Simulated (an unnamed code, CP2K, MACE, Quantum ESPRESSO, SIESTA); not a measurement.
# Amorphous Al2O3 at 3.05 g/cm³ (90 atoms): relaxed, then solved by several programs

Aim: relax amorphous Al2O3 at 3.05 g/cm³ (90 atoms), then compare forces, pressure and levels from several programs at that geometry.

These are calculated values.

**1. The cell**

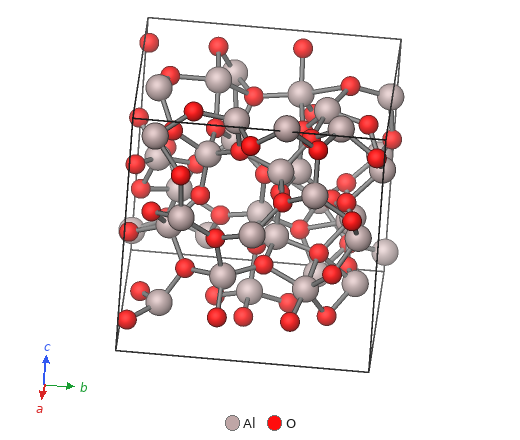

The cell (aluminium light grey, oxygen red). Bonds to atoms that aren't drawn are left out. Some periodic images of atoms are drawn too.

The cell holds 90 atoms (36 Al and 54 O), with edges of 10.00, 10.00 and 10.00 Å. Recipe: 90 atoms (36 Al, 54 O) placed at random at 3.05 g/cm³, melted at 5000 K for 10 ps at fixed volume with the Morse and Coulomb pair potential with partial charges (Pedone, Malavasi, Menziani, Cormack and Segre, J. Phys. Chem. B 110, 11780 (2006)). Quenched from 5000 K to 300 K at 50 K/ps and fixed volume, held 5 ps, then minimised at fixed cell. Then the atoms were relaxed with MACE MP-0b3 medium in the fixed cell. Then the atoms were relaxed with CP2K double zeta, PBE.

Measured values to set the calculation against. The mean number of oxygen atoms around aluminium in anodized alumina glass was determined from the peak areas of a solid-state aluminium NMR spectrum (“Structure of alumina glass”, 2022, PMC8752723): number of O about Al 4.73.

**2. The relaxation**

CP2K double zeta (DZVP-MOLOPT-SR, GTH-PBE potentials, 480 Ry; k-points Γ) took 9 geometry steps and reached its thresholds. It started from the geometry that MACE MP-0b3 medium had relaxed.

```csv
,before,after
energy (meV/atom),0,-1.1
Al-O bonds under 2.38 Å,162 at 1.842 Å,162 at 1.843 Å
```

Atoms moved by 0.02 Å r.m.s. and 0.04 Å at most, with the common shift taken off.

**3. Local order after relaxation**

Density 3.05 g/cm³, 11.10 Å³ an atom.

Pair distribution functions g(r), in bins of 0.2 Å:

```csv
r (Å),total,O-O,O-Al,Al-Al
1.60,0.07,0.00,0.15,0.00
1.80,3.84,0.00,8.00,0.00
2.00,0.72,0.00,1.50,0.00
2.20,0.08,0.00,0.18,0.00
2.40,0.23,0.60,0.03,0.00
2.60,0.52,1.24,0.06,0.26
2.80,1.48,3.13,0.21,1.55
3.00,1.46,2.74,0.40,1.73
3.20,1.17,1.16,0.54,3.12
3.40,1.03,0.59,1.04,1.99
3.60,0.88,0.61,1.18,0.58
3.80,1.03,0.55,1.61,0.38
4.00,0.92,0.51,1.27,0.76
4.20,1.08,0.60,1.65,0.49
4.40,1.04,0.68,1.36,0.89
4.60,0.91,0.72,1.07,0.90
4.80,1.01,1.17,0.91,0.95
```

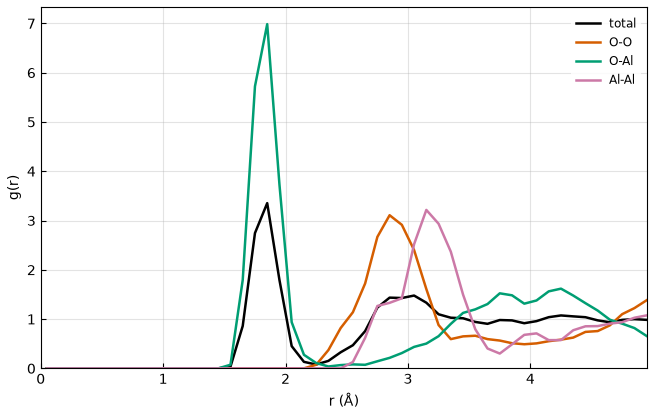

Pair distribution functions, lightly smoothed.

Bonds by pair of elements; cutoffs follow the first minimum of g(r), held within bounds set by covalent radii, and pairs that aren't listed don't count as bonded:

```csv
pair A-B,cutoff (Å),bonds,mean length (Å),spread (Å),shortest (Å),B about A,A about B
O-Al,2.38,162,1.84,0.088,1.69,3,4.5
```

How many atoms have how many bonded neighbours:

```csv
element,mean,2,3,4,5,6
Al,4.5,0,0,21,12,3
O,3,6,42,6,0,0
```

Bond angles, per cent of each kind in bins of 5°:

```csv
angle (°),O-Al-O,Al-O-Al
65–70,0.7,0.0
70–75,0.0,0.0
75–80,6.2,1.2
80–85,6.5,1.8
85–90,7.6,1.8
90–95,6.2,7.1
95–100,10.0,10.7
100–105,13.4,6.6
105–110,11.7,4.2
110–115,14.1,4.2
115–120,5.8,15.5
120–125,3.1,12.5
125–130,2.4,10.7
130–135,2.1,13.7
135–140,2.1,4.8
140–145,1.4,4.2
145–150,0.3,1.2
150–155,0.3,0.0
155–160,1.7,0.0
160–165,0.7,0.0
165–170,0.7,0.0
170–175,2.4,0.0
175–180,0.7,0.0
```

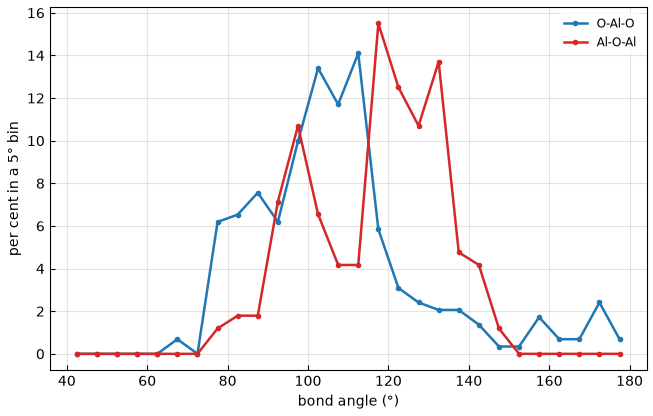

Distributions of the most common bond angles.

Bond angles (no mean is given where the spread exceeds 20°):

```csv
angle,count,mean (°),spread (°)
O-Al-O,291,-,-
Al-O-Al,168,117,16.2
```

Oxygen atoms by the number of network formers (Si, P, Ge, B, Al, As, Ga) bound to them:

```csv
network formers bound to O,O atoms,per cent
0,0,0
1,0,0
2,6,11.1
3,42,77.8
4,6,11.1
```

Network units: each former by its oxygen neighbours and how many of them bridge to another former:

```csv
former,O neighbours,bridging O,atoms
Al,4,4,21
Al,5,5,12
Al,6,6,3
```

Bond length by coordination (bonds to H left out):

```csv
element,coordination,atoms,mean bond length (Å)
Al,4,21,1.79
Al,5,12,1.88
Al,6,3,1.95
O,2,6,1.73
O,3,42,1.83
O,4,6,1.96
```

Rings of the network by King's shortest-path rule, up to 12 atoms, one path for each pair of neighbours; H, halogens, alkali and alkaline-earth atoms are left out, and the last column divides by all other atoms, bonded or not:

```csv
ring size (atoms),rings,per network atom
4,25,0.278
6,44,0.489
8,86,0.956
10,16,0.178
```

First main peaks of g(r), for some of the pairs, lie near 2.9 Å (O-O), 1.8 Å (O-Al) and 3.2 Å (Al-Al). By these cutoffs 58 % of Al atoms have 4 and 78 % of O atoms have 3 bonded neighbours. 11 % of the oxygens bridge two formers (Al) and 0 % are non-bridging; 78 % join three; 11 % join four. The commonest Al unit has 4 oxygens, 4 of them shared with other formers (21 of 36 atoms). Bonds at O atoms with 2 neighbours average 1.73 Å, against 1.96 Å at those with 4. Rings of 8 atoms are the most common (50 % of those counted); sizes run from 4 to 10.

Calculation beside experiment:

```csv
quantity,measured,this cell,difference,method of the measurement
number of O about Al,4.73,4.5,-4.9 %,27Al MAS NMR
```

The cell differs from the measured neighbour counts by up to 4.9 %. The network descends from the steps of the recipe above, so the comparison tests them together. Our coordination numbers hang on a cutoff, and experiments count neighbours in their own ways.

**4. The plane-wave reference**

Quantum ESPRESSO 7.5: Kohn-Sham DFT, PBE, SSSP efficiency 1.3.0 pseudopotentials, plane waves. Its input for the relaxed cell:

```
&control
  calculation = 'scf'
  pseudo_dir = './pseudo'
  outdir = './tmp'
  disk_io = 'none'
  tprnfor = .true.
  tstress = .true.
/
&system
  ibrav = 0
  nat = 90
  ntyp = 2
  ecutwfc = 60
  ecutrho = 480
  nosym = .true.
  occupations = 'smearing'
  smearing = 'fd'
  degauss = 0.003675
/
&electrons
  conv_thr = 4.5e-07
  electron_maxstep = 100
  mixing_beta = 0.4
  mixing_mode = 'plain'
  diagonalization = 'david'
/
ATOMIC_SPECIES
Al 26.982 Al.upf
O 15.999 O.upf
CELL_PARAMETERS angstrom
9.99730 0.00000 0.00000
0.00000 9.99730 0.00000
0.00000 0.00000 9.99730
ATOMIC_POSITIONS crystal
Al 0.94079 0.50038 0.51914
Al 0.37406 0.64602 0.56145
Al 0.47589 0.49230 0.07349
[... 85 atom lines left out ...]
O 0.21531 0.66406 0.24400
O 0.08870 0.13495 0.19115
K_POINTS gamma
```

The job ended after 2.2 min (8 MPI ranks of Arm Neoverse N1, shared host; peak memory 4 GiB).

**5. All levels at this geometry**

CPU times are from a shared host and are rough.

| level | basis or training data | k-points | own r.m.s. force (meV/Å) | difference from the reference (meV/Å) | pressure (GPa) | Kohn-Sham gap (eV) | CPU time | memory (GiB) |
| --- | --- | --- | --- | --- | --- | --- | --- | --- |
| QE, PBE | plane waves, SSSP efficiency, 60/480 Ry | Γ | 72 | - | -0.08 | 3.54 | 18 min | 4.0 |
| CP2K triple zeta, PBE | TZV2P-UZH, GTH-PBE potentials, 600 Ry | Γ | 93 | 75 | -1.93 | 3.54 | - | - |
| SIESTA DZP, PBE | DZP orbitals, shift 0.01 Ry, mesh 400 Ry | Γ | 120 | 100 | 2.49 | 3.51 | - | - |
| MACE MP-0b3 medium | trained on PBE(+U) plane-wave data | - | 68 | 31 | -0.58 | - | - | - |

The gap is the spacing of the highest filled and lowest empty Kohn-Sham level on the mesh; a dash marks partly filled levels, a spacing under 0.15 eV or a method without such levels.

**6. Findings**

Relaxation in the fixed cell lowers the energy by 1 meV/atom at its own level and moves atoms by up to 0.04 Å. The reference finds an r.m.s. force of 72 meV/Å there and a pressure of -0.08 GPa, at a geometry that CP2K double zeta made. Forces differ from the reference's by 31 meV/Å (MACE MP-0b3 medium), 75 meV/Å (CP2K triple zeta, PBE) and 100 meV/Å (SIESTA DZP, PBE).

CP2K double zeta is at its own minimum here, so the reference's force is itself a measure of how the two differ. Pressures lie -0.5 GPa (MACE MP-0b3 medium), -1.8 GPa (CP2K triple zeta, PBE) and +2.6 GPa (SIESTA DZP, PBE) from the reference's. The highest filled and lowest empty levels lie 3.54 eV apart in the reference, against 3.54 eV in CP2K triple zeta, PBE and 3.51 eV in SIESTA DZP, PBE. By these cutoffs 58 % of Al atoms have 4 and 78 % of O atoms have 3 bonded neighbours. 11 % of the oxygens bridge two formers (Al) and 0 % are non-bridging; 78 % join three; 11 % join four.

**Limits.** The density was set by the recipe and held. One sample of a disordered cell; defect or tail levels can set the gap. Gaps are read on the mesh, which holds the band edges only if they fold onto it, and semilocal functionals tend to put them under measured ones. The quench rate of 50 K/ps is many orders above laboratory rates, so the cell is likely richer in defects and strain than a real sample. The reference samples only Γ, in a cell whose shortest periodic width is 10 Å. The plane-wave runs aren't exact: their cutoffs and mesh weren't converged further here. SIESTA's automatically made basis is far from complete, and its potentials were converted by us (checked for H, C, O, Si, Ge and Ca alone). Where levels are smeared, the DFT runs use Fermi–Dirac occupations at 580 K (0.05 eV), and energies are free energies.

[Logs are printed without paths, hosts, clocks, repeated set-up lines and the standing remarks that a program may print on its own settings, such as how far it seeks lower states.]

[Hosts, paths, dates, database ids (printed as entryN), source tags and the programs' standing remarks are cut or masked in the printed files.]
